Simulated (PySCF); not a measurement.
**One shape, several levels: WCl4O (SMILES O=[W](Cl)(Cl)(Cl)Cl)**

Aim: a comparison of 6 runs (B3LYP/def2-SVP, CAM-B3LYP/def2-SVP, M06-2X/def2-SVP, M06-L/def2-SVP, TPSS/def2-SVP, wB97X/def2-SVP) of WCl4O. Input form: a Python script.

The calculation is run with PySCF 2.14.0.

## 1. The molecule

WCl4O: 6 atoms, total charge 0, spin state singlet. As SMILES, `O=[W](Cl)(Cl)(Cl)Cl`. The shape is that of a PBE0-D4/def2-TZVP optimisation.

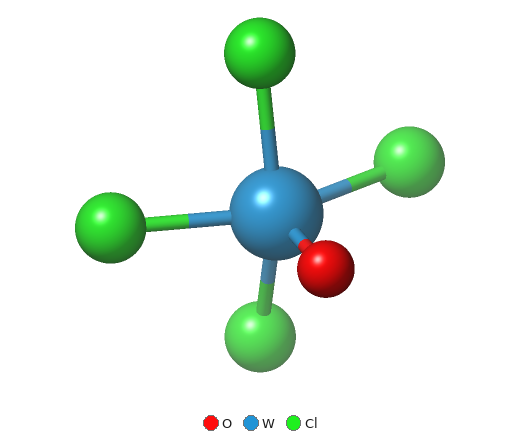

The structure, seen from a chosen angle (oxygen red, tungsten blue, chlorine green).

## 2. A single-point energy at B3LYP/def2-SVP (core potential) (run 1)

Contents of input.py:

```python
# O=[W](Cl)(Cl)(Cl)Cl
from pyscf import gto, dft

mol = gto.M(
    atom='''
O       -0.010050      -1.747150       0.186510
W       -0.000510      -0.089070       0.009510
Cl       1.915280       0.567920       1.072290
Cl      -1.910010       0.350500      -1.170330
Cl       1.129180       0.249450      -1.950250
Cl      -1.123900       0.668360       1.852270
''',
    max_memory=1860,
    verbose=3,
    basis='def2-svp',
    ecp={'W': 'def2-svp'},
)

ks = dft.RKS(mol, xc='b3lyp')
ks.conv_tol = 1e-10
ks.grids.level = 5
ks.kernel()
if not ks.converged:
    ks = ks.newton().run(ks.mo_coeff, ks.mo_occ)

e_final = ks.e_tot
print('Final energy', e_final)
```

Command:

```sh
$ OMP_NUM_THREADS=1 python input.py
```

What it wrote:

```text
converged SCF energy = -1982.78597521117
Final energy -1982.7859752111685
```

It took 41 s on 1 thread of Arm Neoverse V2, shared host; peak memory 0.68 GiB.

## 3. The energy at CAM-B3LYP/def2-SVP (core potential) (run 2)

Contents of job.py:

```python
from pyscf import gto, dft

mol = gto.M(
    atom='''
O     -0.018992    -3.301635     0.352453
W     -0.000964    -0.168318     0.017971
Cl     3.619355     1.073213     2.026334
Cl    -3.609396     0.662349    -2.211603
Cl     2.133841     0.471392    -3.685438
Cl    -2.123863     1.263017     3.500283
''',
    unit='bohr',
    max_memory=1860,
    verbose=4,
    ecp={'W': 'def2-svp'},
    basis='def2-svp',
    spin=0,
    charge=0,
)

calc0 = dft.RKS(mol, xc='cam-b3lyp')
calc0.grids.level = 5
calc0.conv_tol = 1e-10
calc0.kernel()
if not calc0.converged:
    calc0 = calc0.newton().run(calc0.mo_coeff, calc0.mo_occ)

energy = calc0.e_tot
print('E(%s) = %.9f' % ('CAM-B3LYP', energy))
```

Command:

```sh
$ OMP_NUM_THREADS=1 python job.py
```

What it wrote:

```text
PySCF version 2.14.0

[INPUT] num. atoms = 6
[INPUT] num. electrons = 90
[INPUT] charge = 0
[INPUT] spin (= nelec alpha-beta = 2S) = 0
[INPUT] symmetry False subgroup None
[INPUT] Mole.unit = bohr
[INPUT] Symbol           X                Y                Z      unit          X                Y                Z       unit  Magmom
[INPUT]  1 O     -0.010050133590  -1.747150000776   0.186510095520 AA   -0.018992000000  -3.301635000000   0.352453000000 Bohr   0.0
[INPUT]  2 W     -0.000510126831  -0.089070049788   0.009509843657 AA   -0.000964000000  -0.168318000000   0.017971000000 Bohr   0.0
[INPUT]  3 Cl     1.915280184229   0.567919862063   1.072289774512 AA    3.619355000000   1.073213000000   2.026334000000 Bohr   0.0
[INPUT]  4 Cl    -1.910010108386   0.350499996476  -1.170329907202 AA   -3.609396000000   0.662349000000  -2.211603000000 Bohr   0.0
[INPUT]  5 Cl     1.129180028927   0.249449903810  -1.950249801859 AA    2.133841000000   0.471392000000  -3.685438000000 Bohr   0.0
[INPUT]  6 Cl    -1.123899898716   0.668359813405   1.852269995371 AA   -2.123863000000   1.263017000000   3.500283000000 Bohr   0.0

nuclear repulsion = 611.276200789857
number of shells = 50
number of NR pGTOs = 225
number of NR cGTOs = 118
basis = def2-svp
ecp = {'W': 'def2-svp'}

******** <class 'pyscf.dft.rks.RKS'> ********
method = RKS
initial guess = minao
damping factor = 0
level_shift factor = 0
DIIS = <class 'pyscf.scf.diis.CDIIS'>
diis_start_cycle = 1
diis_space = 8
diis_damp = 0
SCF conv_tol = 1e-10
SCF conv_tol_grad = None
SCF max_cycles = 50
direct_scf = True
direct_scf_tol = 1e-13
XC library pyscf.dft.libxc version 7.0.0
    S. Lehtola, C. Steigemann, M. J.T. Oliveira, and M. A.L. Marques.,  SoftwareX 7, 1–5 (2018)
XC functionals = cam-b3lyp
    T. Yanai, D. P. Tew, and N. C. Handy.,  Chem. Phys. Lett. 393, 51 (2004)
radial grids:
    Treutler-Ahlrichs [JCP 102, 346 (1995); DOI:10.1063/1.469408] (M4) radial grids

becke partition: Becke, JCP 88, 2547 (1988); DOI:10.1063/1.454033
pruning grids: <function nwchem_prune>
grids dens level: 5
symmetrized grids: False
atomic radii adjust function: <function treutler_atomic_radii_adjust>
small_rho_cutoff = 0
Set gradient conv threshold to 1e-05
Initial guess from minao.
tot grids = 266528
init E= -1970.05729596447
  HOMO = -0.543276779214437  LUMO = -0.358074593192204  gap/eV = 5.03961
cycle= 1 E= -1982.32937138075  delta_E= -12.3  |g|= 1.28  |ddm|= 7.41
  HOMO = -0.365974756925325  LUMO = -0.30168516670638  gap/eV = 1.74941
cycle= 2 E= -1979.07914127292  delta_E= 3.25  |g|= 4.15  |ddm|=  3.7
  HOMO = -0.344128372424246  LUMO = -0.146702639530289  gap/eV = 5.37223
cycle= 3 E= -1982.65464861877  delta_E= -3.58  |g|= 0.275  |ddm|= 2.85
  HOMO = -0.383762124389414  LUMO = -0.133851527894976  gap/eV = 6.80041
cycle= 4 E= -1982.66024036294  delta_E= -0.00559  |g|= 0.244  |ddm|= 0.504
  HOMO = -0.378753479576848  LUMO = -0.153830293454212  gap/eV = 6.12047
cycle= 5 E= -1982.67385503052  delta_E= -0.0136  |g|= 0.0364  |ddm|= 0.246
  HOMO = -0.37547358671981  LUMO = -0.146000450655133  gap/eV = 6.24428
cycle= 6 E= -1982.6741954416  delta_E= -0.00034  |g|= 0.00839  |ddm|= 0.0415
  HOMO = -0.375291475711173  LUMO = -0.146160967740377  gap/eV = 6.23496
cycle= 7 E= -1982.67421490739  delta_E= -1.95e-05  |g|= 0.00156  |ddm|= 0.00994
  HOMO = -0.375368626982051  LUMO = -0.146298870955995  gap/eV = 6.23331
cycle= 8 E= -1982.67421604763  delta_E= -1.14e-06  |g|= 0.000478  |ddm|= 0.00307
  HOMO = -0.375361456161327  LUMO = -0.146278642009256  gap/eV = 6.23366
cycle= 9 E= -1982.67421620928  delta_E= -1.62e-07  |g|= 0.000133  |ddm|= 0.00126
  HOMO = -0.375364761878689  LUMO = -0.146276210782617  gap/eV = 6.23382
cycle= 10 E= -1982.67421621836  delta_E= -9.08e-09  |g|= 3.04e-05  |ddm|= 0.000293
  HOMO = -0.375363569647052  LUMO = -0.146272903829001  gap/eV = 6.23387
cycle= 11 E= -1982.67421621873  delta_E= -3.74e-10  |g|= 6.7e-06  |ddm|= 4.62e-05
  HOMO = -0.375363584003518  LUMO = -0.146271787600624  gap/eV = 6.23391
cycle= 12 E= -1982.67421621878  delta_E= -4.18e-11  |g|= 1.61e-06  |ddm|= 2.27e-05
  HOMO = -0.375363639851645  LUMO = -0.14627199850019  gap/eV = 6.23390
Extra cycle  E= -1982.67421621878  delta_E= -4.09e-12  |g|= 3e-06  |ddm|= 3.7e-06
converged SCF energy = -1982.67421621878
E(CAM-B3LYP) = -1982.674216219
```

Wall time 55 s (1 thread of Arm Neoverse V2, shared host); peak memory 0.69 GiB.

Runs 3 to 4 aren't shown in full; the table further down has their settings and results.

## 4. The energy at TPSS/def2-SVP (core potential) (run 5)

Contents of input.py:

```python
from pyscf import gto, dft

system = gto.M(
    atom=[
    ('O', (-0.010050, -1.747150, 0.186510)),
    ('W', (-0.000510, -0.089070, 0.009510)),
    ('Cl', (1.915280, 0.567920, 1.072290)),
    ('Cl', (-1.910010, 0.350500, -1.170330)),
    ('Cl', (1.129180, 0.249450, -1.950250)),
    ('Cl', (-1.123900, 0.668360, 1.852270)),
],
    basis='def2-svp',
    ecp={'W': 'def2-svp'},
    charge=0,
    max_memory=1860,
    verbose=4,
)

ks = dft.RKS(system, xc='tpss')
ks.conv_tol = 1e-10
ks.grids.level = 5
ks.kernel()
if not ks.converged:
    ks = ks.newton().run(ks.mo_coeff, ks.mo_occ)

energy = ks.e_tot
print('E = %.10f Eh' % energy)
```

Command:

```sh
$ OMP_NUM_THREADS=1 python input.py
```

What it wrote:

```text
PySCF version 2.14.0

[... 56 lines left out ...]
WARN: HOMO -0.272603582052935 == LUMO -0.272323440200887
[... 28 lines left out ...]
converged SCF energy = -1982.84103851629
E = -1982.8410385163 Eh
```

Wall time 83 s (1 thread of Arm Neoverse V2, shared host); peak memory 0.69 GiB.

## 5. The energy at wB97X/def2-SVP (core potential) (run 6)

Contents of job.py:

```python
from pyscf import gto, dft

mol = gto.Mole()
mol.atom = '''
O   -0.010050  -1.747150   0.186510
W   -0.000510  -0.089070   0.009510
Cl   1.915280   0.567920   1.072290
Cl  -1.910010   0.350500  -1.170330
Cl   1.129180   0.249450  -1.950250
Cl  -1.123900   0.668360   1.852270
'''
mol.charge = 0
mol.max_memory = 1860
mol.ecp = {'W': 'def2-svp'}
mol.basis = 'def2-svp'
mol.verbose = 3
mol.build()

ks = dft.RKS(mol, xc='wb97x')
ks.grids.level = 5
ks.conv_tol = 1e-10
ks.kernel()
if not ks.converged:
    ks = ks.newton().run(ks.mo_coeff, ks.mo_occ)

e_tot = ks.e_tot
print(f'total energy: {e_tot:.8f} hartree')
```

Command:

```sh
$ OMP_NUM_THREADS=1 python job.py
```

What it wrote:

```text
converged SCF energy = -1982.68506775614
total energy: -1982.68506776 hartree
```

It took 54 s on 1 thread of Arm Neoverse V2, shared host; peak memory 0.68 GiB.

## 6. All runs side by side

| run | level | energy (Eh) | dipole moment (D) | HOMO energy (eV) | LUMO energy (eV) | wall time |
| --- | --- | --- | --- | --- | --- | --- |
| 1 | B3LYP/def2-SVP (core potential) | -1982.785975 | 0.68 | -8.62 | -5.09 | 41 s |
| 2 | CAM-B3LYP/def2-SVP (core potential) | -1982.674216 | 0.61 | -10.21 | -3.98 | 55 s |
| 3 | M06-2X/def2-SVP (core potential) | -1982.497345 | 0.49 | -10.30 | -4.17 | 72 s |
| 4 | M06-L/def2-SVP (core potential) | -1982.776587 | 0.48 | -8.06 | -5.71 | 76 s |
| 5 | TPSS/def2-SVP (core potential) | -1982.841039 | 0.57 | -7.78 | -5.58 | 83 s |
| 6 | wB97X/def2-SVP (core potential) | -1982.685068 | 0.43 | -11.33 | -3.13 | 54 s |

## 7. Summary of results

```
            quantity           value
 run 6: total energy  -1982.68507 Eh
run 6: dipole moment          0.43 D
  run 6: HOMO energy       -11.33 eV
  run 6: LUMO energy        -3.13 eV
run 6: HOMO–LUMO gap         8.19 eV
```

In words: The dipole moment (its size) runs from 0.43 D (wB97X/def2-SVP) to 0.68 D (B3LYP/def2-SVP). The HOMO–LUMO gap runs from 2.19 eV (TPSS/def2-SVP) to 8.19 eV (wB97X/def2-SVP). Totals of different functionals can't be ranked against each other. All runs together took 6.4 min, the longest 83 s.
